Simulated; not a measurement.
# 1T-TaS₂ bilayer: projected density of states

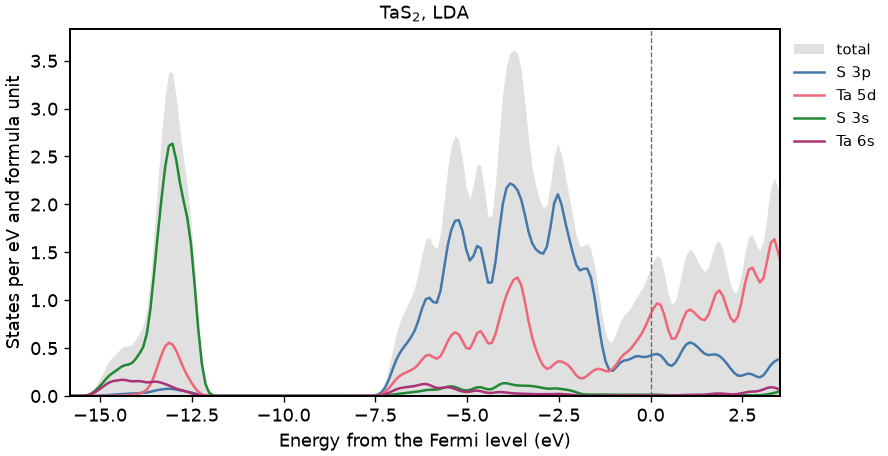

1T-TaS₂ bilayer, with a = 3.255 Å in the plane. Computed with LDA (a plane-wave cutoff of 420 eV and 12 × 12 × 1 k-points). The curves are smoothed (Gaussian, σ = 0.13 eV). Zero is the Fermi level.

At the Fermi level lie 1.3 states per eV and formula unit, mainly Ta 5d (63 %) with S 3p (32 %). From the Fermi level filled states run without a break down to −7.3 eV; the lowest 1 eV of this range is a mix of S 3p (59 %), Ta 5d (27 %) and Ta 6s (10 %). The highest peak of filled states in the plot, at about −3.7 eV, is mainly S 3p (61 %) with Ta 5d (33 %).

The run has no spin–orbit coupling, which matters for Ta. The real material distorts into a charge-density wave below some temperature, which this small cell can't hold.

The run (SCF, states at listed k-points, fields at the nuclei and DOS, LDA, TaS2, 6 atoms, k-mesh 12×12×1, cutoff 420 eV) took 15 s on 2 threads of Intel Xeon Platinum 8259CL at 2.50GHz (Skylake/Cascade Lake), shared host.
